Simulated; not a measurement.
# Ge_Sr (+1) in a 72-atom cell of SrBr2 (Pnma)

One charge state (+1) of a substitutional impurity in SrBr2 (Pnma), run in a cell of 72 host atoms with 1 Sr taken out and 1 Ge put in.

Calculated with an electronic-structure code; plane-wave PAW DFT, PBEsol; relaxation and single points of a defect supercell at fixed charge in a uniform background.

In doubt: warnings of the run leave room for a lower electronic state, so energies may not be the lowest and differences between runs may mislead.

### Step 1. Starting point

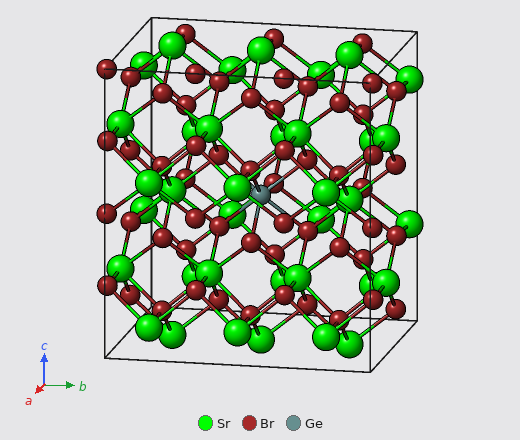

Start, viewed slightly off an axis; strontium green, bromine red, germanium teal. Bonds to atoms that aren't drawn are left out. Some periodic images of atoms are drawn too.

The cell holds 72 atoms: 23 Sr, 48 Br and 1 Ge. Its edges and angles: a = 11.228 Å, b = 14.057 Å, c = 15.403 Å, α = 90.0°, β = 90.0°, γ = 90.0°. It derives from SrBr2 (space group Pnma). Nearest the centre at fractional (0.668, 0.583, 0.318): Ge28 at 0.00 Å, Br57 at 3.04 Å, Br33 at 3.04 Å, Br34 at 3.05 Å, Br29 at 3.12 Å, Br54 at 3.12 Å, Br30 at 3.12 Å, Br35 at 3.13 Å. The cell carries charge +1.

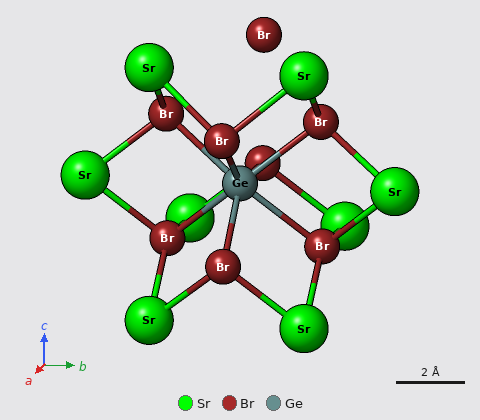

The atoms within 5 Å of the centre. Bonds to atoms that aren't drawn are left out.

As a file:

```xyz
72
Lattice="11.2284 0.0000 0.0000 0.0000 14.0567 0.0000 0.0000 0.0000 15.4034" Properties=species:S:1:pos:R:3 pbc="T T T"
Sr    9.3400    1.1714    1.0496
Sr    1.8883    3.5142    6.6521
Sr    3.7258    1.1714    2.8012
Sr    7.5025    3.5142    4.9005
Br    4.3842    3.5142    4.7567
Br    6.8442    1.1714    2.9450
Br    1.4026    1.1714    4.7745
Br    1.2300    1.1714    0.9059
Br    7.0168    1.1714    6.7780
Br    9.8258    3.5142    2.9272
Br    9.9984    3.5142    6.7958
Br    4.2116    3.5142    0.9236
Sr    9.3400    1.1714    8.7513
Sr    1.8883    3.5142   14.3538
Sr    3.7258    1.1714   10.5029
Sr    7.5025    3.5142   12.6022
Br    4.3842    3.5142   12.4584
Br    6.8442    1.1714   10.6466
Br    1.4026    1.1714   12.4762
Br    1.2300    1.1714    8.6076
Br    7.0168    1.1714   14.4797
Br    9.8258    3.5142   10.6289
Br    9.9984    3.5142   14.4975
Br    4.2116    3.5142    8.6253
Sr    9.3400    5.8570    1.0496
Sr    1.8883    8.1997    6.6521
Sr    3.7258    5.8570    2.8012
Ge    7.5025    8.1997    4.9005
Br    4.3842    8.1997    4.7567
Br    6.8442    5.8570    2.9450
Br    1.4026    5.8570    4.7745
Br    1.2300    5.8570    0.9059
Br    7.0168    5.8570    6.7780
Br    9.8258    8.1997    2.9272
Br    9.9984    8.1997    6.7958
Br    4.2116    8.1997    0.9236
Sr    9.3400    5.8570    8.7513
Sr    1.8883    8.1997   14.3538
Sr    3.7258    5.8570   10.5029
Sr    7.5025    8.1997   12.6022
Br    4.3842    8.1997   12.4584
Br    6.8442    5.8570   10.6466
Br    1.4026    5.8570   12.4762
Br    1.2300    5.8570    8.6076
Br    7.0168    5.8570   14.4797
Br    9.8258    8.1997   10.6289
Br    9.9984    8.1997   14.4975
Br    4.2116    8.1997    8.6253
Sr    9.3400   10.5425    1.0496
Sr    1.8883   12.8853    6.6521
Sr    3.7258   10.5425    2.8012
Sr    7.5025   12.8853    4.9005
Br    4.3842   12.8853    4.7567
Br    6.8442   10.5425    2.9450
Br    1.4026   10.5425    4.7745
Br    1.2300   10.5425    0.9059
Br    7.0168   10.5425    6.7780
Br    9.8258   12.8853    2.9272
Br    9.9984   12.8853    6.7958
Br    4.2116   12.8853    0.9236
Sr    9.3400   10.5425    8.7513
Sr    1.8883   12.8853   14.3538
Sr    3.7258   10.5425   10.5029
Sr    7.5025   12.8853   12.6022
Br    4.3842   12.8853   12.4584
Br    6.8442   10.5425   10.6466
Br    1.4026   10.5425   12.4762
Br    1.2300   10.5425    8.6076
Br    7.0168   10.5425   14.4797
Br    9.8258   12.8853   10.6289
Br    9.9984   12.8853   14.4975
Br    4.2116   12.8853    8.6253
```

Screening for the image-charge correction: ε∞ = (3.26, 3.26, 3.29), ε0 = (6.43, 6.55, 6.35), from a response run on this crystal (DFPT, PBEsol) at that run's own cell.

The cell's shortest repeat is 11.2 Å.

The run is spin-polarised, with the moment locked to 1 μB.

### Step 2. Relaxation, PBEsol

Random displacements of about 0.05 Å break the site symmetry at the start, so that the relaxation can reach a distorted minimum if there is one. Forces are taken at one point at (¼, ¼, ¼). The cell holds 1 electron fewer than the neutral one, with a uniform background that keeps it neutral on the whole. The electron count is odd, so at least one spin is unpaired; this run locks the moment at 1 μB.

Input file qp1_M1.relax/input.yaml:

```yaml
crystal:
  lattice:
    - [11.2283681, 0.0, 0.0]
    - [0.0, 4.68556281, 0.0]
    - [0.0, 0.0, 7.70168959]
  atoms:
    - { symbol: Sr, position: [0.83182333, 0.25, 0.13628497] }
    - { symbol: Sr, position: [0.16817667, 0.75, 0.86371503] }
    - { symbol: Sr, position: [0.33182333, 0.25, 0.36371503] }
    - { symbol: Sr, position: [0.66817667, 0.75, 0.63628497] }
    - { symbol: Br, position: [0.39045606, 0.75, 0.61762279] }
    - { symbol: Br, position: [0.60954394, 0.25, 0.38237721] }
    - { symbol: Br, position: [0.12491414, 0.25, 0.6199282] }
    - { symbol: Br, position: [0.10954394, 0.25, 0.11762279] }
    - { symbol: Br, position: [0.62491414, 0.25, 0.8800718] }
    - { symbol: Br, position: [0.87508586, 0.75, 0.3800718] }
    - { symbol: Br, position: [0.89045606, 0.75, 0.88237721] }
    - { symbol: Br, position: [0.37508586, 0.75, 0.1199282] }
  supercell: [1, 3, 2]
  defects: [{ substitution: { at: 27, symbol: Ge } }]
total_charge: 1
basis:
  ecutwfc: 420
  xc_grid: 2
hamiltonian:
  xc: pbesol
  pseudopotentials: { kind: paw, paw: { folder: soft_1 }, xc_functional: pbe }
kpoints:
  mp_grid: { grid: [1, 1, 1], shift: [0.25, 0.25, 0.25] }
magnetization:
  spin_polarized: true
  initial_magnetization: 1
  spin_locking: { lock_magnetization: hard }
scf:
  occupations: { method: fixed }
  max_iter: 60
output:
  forces: true
  charged_corrections: { epsilon: [3.26, 3.26, 3.29], static_epsilon: [6.43, 6.55, 6.35] }
relax:
  f_tol: 0.02
  max_steps: 80
  random_displacement: { amplitude: 0.05, seed: 5285 }
checkpoint:
  write: "../qp1_M1.relax.run"
  compress: false
  write_wavefunctions: true
  write_every: 100000
```

On the command line:

```console
dft run input.yaml --threads 4 --pin off --max-ram 15073MiB --backend cpu --events-out ev --progress --plain --runs-dir out
```

Numbers of over 12 decimals in the logs are rounded to 6 here.

The program printed:

```text
[... repeated set-up lines and file paths are left out, and long positions are rounded to six places ...]
Engine: dft, aarch64-unknown-linux-gnu
Pseudopotentials: kind: paw
Pseudopotential: Sr, paw, valence charge 10, recommended cutoff 420 eV (normal), soft_1/Sr.paw
Pseudopotential: Br, paw, valence charge 7, recommended cutoff 420 eV (normal), soft_1/Br.paw
Pseudopotential: Ge, paw, valence charge 14, recommended cutoff 420 eV (normal), soft_1/Ge.paw
Functional definition: PBEsol
  exchange = pbesol_x
  correlation = pbesol_c
Crystal: 72 atoms, lattice volume = 2431.172 Å³
Basis set: ecut = 420 eV, 47533 PW (Γ), exchange–correlation on 160×192×216 points (8 copies of the dense FFT grid, shifted against one another)
Bands: 362, of which v1, the nominal top of the filled ones, is band 290 counted from 1 (289 counted from 0)
Symmetry: 1 space group operations
k-points: 1
Non-local potential: Sr, projectors of the file, l = 0: 3, l = 1: 2, l = 2: 2
Non-local potential: Br, projectors of the file, l = 0: 2, l = 1: 2, l = 2: 2
Non-local potential: Ge, projectors of the file, l = 0: 2, l = 1: 2, l = 2: 3, l = 3: 1
PAW form: soft (Blöchl's): semilocal exchange-correlation on the pseudo side does not see the compensation charge
PAW frozen core: Sr, regenerated for the run's functional, and the local potential with it (the file was generated under x = pbe(κ = 0.804, μ = 0.219515), c = pbe(β = 0.066725))
PAW frozen core: Br, regenerated for the run's functional, and the local potential with it (the file was generated under x = pbe(κ = 0.804, μ = 0.219515), c = pbe(β = 0.066725))
PAW frozen core: Ge, regenerated for the run's functional, and the local potential with it (the file was generated under x = pbe(κ = 0.804, μ = 0.219515), c = pbe(β = 0.066725))
PAW one-centre angular grid: Sr, 110 points (default); XC on 64 Gauss nodes
PAW one-centre angular grid: Br, 110 points (default); XC on 64 Gauss nodes
PAW one-centre angular grid: Ge, 590 points (default); XC on 64 Gauss nodes
Initial density: superposition of atomic densities (chi_scale 0.1, normalization cell, long waves kept (reshape's long-wave potential 0.38 eV rms))
Starting moments: Σ|m| = 1 μB on 72 of 72 sites
Initial wavefunctions: pseudopotential atomic-orbital guess
Functional: x = pbesol(κ = 0.804, μ = 0.123457), c = pbesol(β = 0.046)
SCF iter   1: F=—  HF=-216117.328968 eV  |F-HF|=—  |Δ(HF+E_count)|=         —  Δρ=2.01e-2 (↑1.93e-2 ↓2.01e-2)  dr2=1.19e2  dr2_m=5.70e-2  M=1.000 μB ∫|m|=1.068 μB  β_m=0.30  ethr=3.10e-3  ⟨swp⟩=9.0  Hψ=2865  notcnv=0  defer=144
preconditioner: auto → Resta (q_TF=auto, 2.148 Å⁻¹)  ε∞=4.9  [insulator: Δε(μ)=0.401 eV  Ē_g=6.598 eV  n_scr=396 (ndim 8)  ℏωp=13.0 eV  f_vac=0.013  ε∞_Penn≈4.9]
spin=Collinear: Resta preconditioning applied to the charge; magnetization (m = ρ↑ − ρ↓) channel mixes plain (no charge-response kernel on spin).
SCF iter   2: F=—  HF=-216095.102882 eV  |F-HF|=—  |Δ(HF+E_count)|=    2.22e1  Δρ=1.27e-2 (↑1.21e-2 ↓1.27e-2)  dr2=5.05e1  dr2_m=3.13e-2  M=1.000 μB ∫|m|=1.236 μB  β_m=0.56  ethr=3.10e-3  ⟨swp⟩=6.0  Hψ=1391  notcnv=0  defer=137
SCF iter   3: F=—  HF=-216077.711324 eV  |F-HF|=—  |Δ(HF+E_count)|=    1.74e1  Δρ=4.45e-3 (↑3.16e-3 ↓4.45e-3)  dr2=2.97e0  dr2_m=6.48e-2  M=1.000 μB ∫|m|=1.132 μB  β_m=0.74  ethr=3.10e-3  ⟨swp⟩=5.0  Hψ=1363  notcnv=0  defer=138
SCF iter   4: F=—  HF=-216077.413820 eV  |F-HF|=—  |Δ(HF+E_count)|=   2.98e-1  Δρ=2.88e-3 (↑1.60e-3 ↓2.88e-3)  dr2=1.07e0  dr2_m=2.62e-2  M=1.000 μB ∫|m|=1.097 μB  β_m=0.74  ethr=5.13e-4  ⟨swp⟩=4.0  Hψ=1608  notcnv=0  defer=141
SCF iter   5: F=—  HF=-216077.379790 eV  |F-HF|=—  |Δ(HF+E_count)|=   3.40e-2  Δρ=1.61e-3 (↑7.25e-4 ↓1.61e-3)  dr2=2.86e-1  dr2_m=1.08e-2  M=1.000 μB ∫|m|=1.088 μB  β_m=0.75  ethr=1.85e-4  ⟨swp⟩=3.0  Hψ=1114  notcnv=0  defer=141
SCF iter   6: F=—  HF=-216077.382990 eV  |F-HF|=—  |Δ(HF+E_count)|=   3.20e-3  Δρ=9.25e-4 (↑3.84e-4 ↓9.25e-4)  dr2=9.28e-2  dr2_m=3.76e-3  M=1.000 μB ∫|m|=1.076 μB  β_m=0.72  ethr=4.93e-5  ⟨swp⟩=3.0  Hψ=933  notcnv=0  defer=141
SCF iter   7: F=—  HF=-216077.390256 eV  |F-HF|=—  |Δ(HF+E_count)|=   7.27e-3  Δρ=3.94e-4 (↑2.17e-4 ↓3.94e-4)  dr2=1.72e-2  dr2_m=6.12e-4  M=1.000 μB ∫|m|=1.073 μB  β_m=0.76  ethr=1.60e-5  ⟨swp⟩=2.0  Hψ=711  notcnv=0  defer=141
SCF iter   8: F=—  HF=-216077.399005 eV  |F-HF|=—  |Δ(HF+E_count)|=   8.75e-3  Δρ=1.79e-4 (↑9.90e-5 ↓1.79e-4)  dr2=4.68e-3  dr2_m=1.26e-4  M=1.000 μB ∫|m|=1.073 μB  β_m=0.81  ethr=2.97e-6  ⟨swp⟩=2.0  Hψ=903  notcnv=0  defer=141
SCF iter   9: F=—  HF=-216077.404004 eV  |F-HF|=—  |Δ(HF+E_count)|=   5.00e-3  Δρ=2.27e-4 (↑4.38e-5 ↓2.27e-4)  dr2=5.50e-3  dr2_m=2.62e-4  M=1.000 μB ∫|m|=1.073 μB  β_m=0.68  ethr=8.08e-7  ⟨swp⟩=2.0  Hψ=965  notcnv=0  defer=141
SCF iter  10: F=—  HF=-216077.404297 eV  |F-HF|=—  |Δ(HF+E_count)|=   2.93e-4  Δρ=4.63e-5 (↑2.48e-5 ↓4.63e-5)  dr2=2.79e-4  dr2_m=8.28e-6  M=1.000 μB ∫|m|=1.073 μB  β_m=0.71  ethr=8.08e-7  ⟨swp⟩=1.5  Hψ=593  notcnv=0  defer=141
SCF iter  11: F=—  HF=-216077.404690 eV  |F-HF|=—  |Δ(HF+E_count)|=   3.93e-4  Δρ=3.40e-5 (↑1.26e-5 ↓3.40e-5)  dr2=1.24e-4  dr2_m=5.81e-6  M=1.000 μB ∫|m|=1.073 μB  β_m=0.69  ethr=4.82e-8  ⟨swp⟩=2.0  Hψ=893  notcnv=0  defer=141
SCF iter  12: F=—  HF=-216077.404778 eV  |F-HF|=—  |Δ(HF+E_count)|=   8.83e-5  Δρ=1.39e-5 (↑6.14e-6 ↓1.39e-5)  dr2=1.90e-5  dr2_m=7.96e-7  M=1.000 μB ∫|m|=1.073 μB  β_m=0.71  ethr=2.15e-8  ⟨swp⟩=2.0  Hψ=879  notcnv=0  defer=141
SCF iter  13: F=—  HF=-216077.404798 eV  |F-HF|=—  |Δ(HF+E_count)|=   1.98e-5  Δρ=5.78e-6 (↑3.03e-6 ↓5.78e-6)  dr2=4.88e-6  dr2_m=1.20e-7  M=1.000 μB ∫|m|=1.073 μB  β_m=0.70  ethr=1.73e-9  ⟨swp⟩=3.0  Hψ=1783  notcnv=0
SCF iter  14: F=-216077.404803 eV  HF=-216077.404802 eV  |F-HF|=4.39e-7  |Δ(HF+E_count)|=   4.60e-6  Δρ=2.62e-6 (↑1.32e-6 ↓2.62e-6)  dr2=8.89e-7  dr2_m=2.60e-8  M=1.000 μB ∫|m|=1.073 μB  ethr=8.42e-10  ⟨swp⟩=3.0  Hψ=1574  notcnv=0
SCF 1 converged in 14 iterations: F = -216077.404803 eV  dr2 = 8.89e-7
  greatest PAW one-centre occupation: 0.998 electrons in one spin orbital (limit 2), on the Ge atom at site 27 (counted from 0), in its partial waves of l = 2
relax step   1: F+E_penalty+E_count = -216077.40480285 eV  Δ(F+E_penalty+E_count) = +0.000e0 eV  max|allowed force component| = 5.274e-1 eV/Å  Δτ_max = 0.0000 Å  (14 SCF iters, dr2 threshold 1.00e-5 eV, accepted)
[... the SCF cycles and remarks between the steps are left out from here to the last step ...]
relax step   2: F+E_penalty+E_count = -216077.99502725 eV  Δ(F+E_penalty+E_count) = -5.902e-1 eV  max|allowed force component| = 2.903e-1 eV/Å  Δτ_max = 0.1946 Å  (51 SCF iters, dr2 threshold 1.74e-5 eV, accepted)
relax step   3: F+E_penalty+E_count = -216078.19759874 eV  Δ(F+E_penalty+E_count) = -2.026e-1 eV  max|allowed force component| = 1.943e-1 eV/Å  Δτ_max = 0.1945 Å  (13 SCF iters, accepted)
relax step   4: F+E_penalty+E_count = -216078.24515823 eV  Δ(F+E_penalty+E_count) = -4.756e-2 eV  max|allowed force component| = 4.266e-1 eV/Å  Δτ_max = 0.1950 Å  (9 SCF iters, accepted)
relax step   5: F+E_penalty+E_count = -216078.35011543 eV  Δ(F+E_penalty+E_count) = -1.050e-1 eV  max|allowed force component| = 2.657e-1 eV/Å  Δτ_max = 0.0730 Å  (8 SCF iters, accepted)
relax step   6: F+E_penalty+E_count = -216078.44603936 eV  Δ(F+E_penalty+E_count) = -9.592e-2 eV  max|allowed force component| = 1.041e-1 eV/Å  Δτ_max = 0.1998 Å  (9 SCF iters, accepted)
relax step   7: F+E_penalty+E_count = -216078.46394868 eV  Δ(F+E_penalty+E_count) = -1.791e-2 eV  max|allowed force component| = 2.351e-1 eV/Å  Δτ_max = 0.1489 Å  (9 SCF iters, accepted)
relax step   8: F+E_penalty+E_count = -216078.47710074 eV  Δ(F+E_penalty+E_count) = -1.315e-2 eV  max|allowed force component| = 8.778e-2 eV/Å  Δτ_max = 0.0542 Å  (7 SCF iters, accepted)
relax step   9: F+E_penalty+E_count = -216078.47734799 eV  Δ(F+E_penalty+E_count) = -2.472e-4 eV  max|allowed force component| = 6.698e-2 eV/Å  Δτ_max = 0.0327 Å  (7 SCF iters, accepted)
SCF iter   1: F=—  HF=-216078.483616 eV  |F-HF|=—  |Δ(HF+E_count)|=         —  Δρ=2.21e-4 (↑2.08e-4 ↓2.21e-4)  dr2=7.44e-3  dr2_m=1.21e-5  M=1.000 μB ∫|m|=1.112 μB  β_m=0.30  ethr=8.73e-6  ⟨swp⟩=6.5  Hψ=1891  notcnv=0  defer=141
SCF iter   2: F=—  HF=-216078.482078 eV  |F-HF|=—  |Δ(HF+E_count)|=   1.54e-3  Δρ=1.43e-4 (↑1.36e-4 ↓1.43e-4)  dr2=2.77e-3  dr2_m=6.08e-6  M=1.000 μB ∫|m|=1.111 μB  β_m=0.53  ethr=1.28e-6  ⟨swp⟩=2.0  Hψ=931  notcnv=0  defer=141
SCF iter   3: F=—  HF=-216078.481263 eV  |F-HF|=—  |Δ(HF+E_count)|=   8.16e-4  Δρ=3.08e-5 (↑3.05e-5 ↓3.08e-5)  dr2=6.38e-5  dr2_m=6.33e-7  M=1.000 μB ∫|m|=1.111 μB  β_m=0.71  ethr=4.79e-7  ⟨swp⟩=3.0  Hψ=1128  notcnv=0  defer=141
SCF iter   4: F=—  HF=-216078.481643 eV  |F-HF|=—  |Δ(HF+E_count)|=   3.80e-4  Δρ=5.91e-6 (↑5.72e-6 ↓5.91e-6)  dr2=5.66e-6  dr2_m=3.55e-8  M=1.000 μB ∫|m|=1.111 μB  β_m=0.71  ethr=1.10e-8  ⟨swp⟩=2.0  Hψ=1166  notcnv=0  defer=141
SCF iter   5: F=—  HF=-216078.481645 eV  |F-HF|=—  |Δ(HF+E_count)|=   2.37e-6  Δρ=2.18e-6 (↑2.18e-6 ↓2.12e-6)  dr2=6.48e-7  dr2_m=4.92e-9  M=1.000 μB ∫|m|=1.111 μB  β_m=0.85  ethr=9.77e-10  ⟨swp⟩=2.0  Hψ=1120  notcnv=0  defer=141
SCF iter   6: F=—  HF=-216078.481646 eV  |F-HF|=—  |Δ(HF+E_count)|=   8.18e-7  Δρ=8.73e-7 (↑8.44e-7 ↓8.73e-7)  dr2=1.70e-7  dr2_m=6.74e-10  M=1.000 μB ∫|m|=1.111 μB  β_m=0.78  ethr=1.73e-11  ⟨swp⟩=4.5  Hψ=2559  notcnv=0
SCF iter   7: F=-216078.481646 eV  HF=-216078.481646 eV  |F-HF|=1.80e-8  |Δ(HF+E_count)|=   9.85e-8  Δρ=2.87e-7 (↑2.87e-7 ↓2.78e-7)  dr2=1.56e-8  dr2_m=4.87e-11  M=1.000 μB ∫|m|=1.111 μB  ethr=1.73e-11  ⟨swp⟩=4.0  Hψ=1992  notcnv=0
SCF 10 converged in 7 iterations: F = -216078.481646 eV  dr2 = 1.56e-8
relax step  10: F+E_penalty+E_count = -216078.48164585 eV  Δ(F+E_penalty+E_count) = -4.298e-3 eV  max|allowed force component| = 9.781e-3 eV/Å  Δτ_max = 0.0208 Å  (7 SCF iters, accepted)
NSCF: frozen V_eff on 1 k-points
the band table was solved once a step of the walk had ended and its energy, with any forces and stress, was formed, with the checks that follow a solve (3892 applications of the Hamiltonian). They found nothing against the state; [...]
SCF converged after 7 iterations
Stability checked in part: among states of this total moment the steps that led to this state did not find it unstable. No probe was made; neither looks for a lower state of another moment (fixed_total_moment; see scf.lower_state_search)
Magnetization: 1.0000 μB (290.0000 up, 289.0000 down)
Absolute magnetization: 1.0533 μB (∫|ρ↑−ρ↓|, with the PAW one-centre terms)
Spin contamination: 0.0005 ħ² per cell (⟨S²⟩ above its minimum at these occupations)
Per-site moments (μB) at R_I (Å): [(2.0296762614657086e-5, 1.252966), (0.000142974, 1.257530), (9.375265840082924e-6, 1.256093), [... 69 left out ...]
Free energy (F): -216078.481646 eV
Harris-Foulkes:  -216078.481646 eV  (|F-HF|=1.80e-8)
Internal energy: -216078.481646 eV  (E = F + TS)
E sigma→0 (E₀):  -216078.481646 eV
Fermi energy:    3.167532 (↑ 3.167532, ↓ 2.771298) eV
--- Per-component energies (eV) ---
  E_band       = -3853.060920
  E_kinetic    = 11778.494688
  E_local      = -31162.797482  (includes V_loc(G=0)·N_el)
  E_nonlocal   = 8094.094759
  E_hartree    = 8932.981859
  E_xc         = -13439.028232
  E_vxc        = -8892.301737  (∫ρ·V_xc dr)
  E_paw        = -171600.548441  (= ΣΔE_a)
  E_vpaw       = -1536.510966  (= ΣTr[D̂ρ^β])
  E_aug_tail   = -0.000371  (compensation charges beyond the density's cutoff)
  E_ewald      = -28690.115369
  E_core_change = 8.436944  (= ΣΔE_core)
  E_smearing   = -0.000000  (= −TS)
  E_closure    = -0.000000  (closes the sum)
  E_deformation_potential = 10.696378  (in the stress; not in F)
  Σ components = -216078.481646   (vs F -216078.481646, Δ=0.00e0)
--- Forces (eV/Å), atoms counted from 1 ---
  atom   1  Sr     0.00298749    -0.00079360    -0.00388980
  atom   2  Sr    -0.00230840    -0.00095903     0.00004154
  [... 1 atom left out ...]
  atom   4  Sr    -0.00012940     0.00137233     0.00436231
  [... 23 atoms left out ...]
  atom  28  Ge     0.00360412     0.00139683    -0.00409902
  atom  29  Br    -0.00338206    -0.00108740     0.00684580
  atom  30  Br     0.00601009     0.00335406    -0.00427007
  [... 2 atoms left out ...]
  atom  33  Br     0.00007154    -0.00133773     0.00275216
  atom  34  Br    -0.00978087     0.00003525     0.00064612
  atom  35  Br     0.00051483    -0.00025575     0.00085477
  [... 16 atoms left out ...]
  atom  52  Sr     0.00097138    -0.00235327     0.00515201
  [... 1 atom left out ...]
  atom  54  Br     0.00693500    -0.00227441    -0.00597065
  [... 2 atoms left out ...]
  atom  57  Br     0.00089594     0.00052120     0.00255320
  [... 15 atoms left out ...]
  max |Σ_I F_I| component: 1.62e-5 eV/Å
--- Charged-cell corrections in eV (Makov–Payne, q = +1.000 e, ε = [6.430, 6.550, 6.350]) ---
  F (periodic)     = -216078.481646  (uncorrected; the corrections below are reported, never added to it)
  E_corr1          = +0.229233  (monopole, q²α_M/2ε̄L, of the cell on which ε is isotropic)
  F Makov-Payne    = -216078.252413  (F + E_corr1; no measured alignment; for a localised charge, not one spread in a band: unchecked)
  no potential alignment in this run, which stands beside a crystal: run the host's input off dft write-host-input, and read the two finished runs by dft place-levels (neither reads a slab, a wire or a sheet, whose cell leaves a vacuum)
--- Band table (eV) ---
  k-point 0 ↑: bands = ["-30.5682", "-30.5673", "-30.5032", "-30.5024", [... 354 left out ...] "9.4541", "9.4647", "9.4951", "9.5054"]
  k-point 0 ↓: bands = ["-30.5681", "-30.5671", "-30.5032", "-30.5023", [... 354 left out ...] "9.4577", "9.4700", "9.4989", "9.5076"]
--- Relaxed structure (10 steps of the walk, 10 accepted, 0 SCFs on fresh bases) ---
  F+E_penalty+E_count = -216078.48164585 eV   max|allowed force component| = 9.781e-3 eV/Å
  atoms:
    - { symbol: Sr, position: [0.830595, 0.083579, 0.067558] }
    - { symbol: Sr, position: [0.167432, 0.250806, 0.431699] }
    [... 1 atom left out ...]
    - { symbol: Sr, position: [0.665032, 0.253117, 0.317030] }
    [... 23 atoms left out ...]
    - { symbol: Ge, position: [0.638936, 0.583435, 0.297750] }
    - { symbol: Br, position: [0.400770, 0.583521, 0.307260] }
    - { symbol: Br, position: [0.600897, 0.429026, 0.187204] }
    [... 2 atoms left out ...]
    - { symbol: Br, position: [0.641058, 0.449786, 0.416338] }
    - { symbol: Br, position: [0.848721, 0.583492, 0.216197] }
    - { symbol: Br, position: [0.906790, 0.583397, 0.452064] }
    [... 16 atoms left out ...]
    - { symbol: Sr, position: [0.665031, 0.913849, 0.316950] }
    [... 1 atom left out ...]
    - { symbol: Br, position: [0.601067, 0.737960, 0.187240] }
    [... 2 atoms left out ...]
    - { symbol: Br, position: [0.641403, 0.717185, 0.416278] }
    [... 15 atoms left out ...]
```

The job ended after 17 min (4 threads of Arm Neoverse V2, shared host; peak memory 8.1 GiB).

[end of part 1 of 2]

[Logs are printed without paths, hosts, clocks, repeated set-up lines and the standing remarks that a program may print on its own settings, such as how far it seeks lower states.]

[Hosts, paths, dates, database ids (printed as entryN), source tags and the programs' standing remarks are cut or masked in the printed files.]

[A defect's name tells the site on which it was built; relaxed atoms can leave that site.]

[For some hosts the program warned that the k-mesh of the response run may be too coarse for force constants and the static dielectric constant; such warnings are not shown here.]
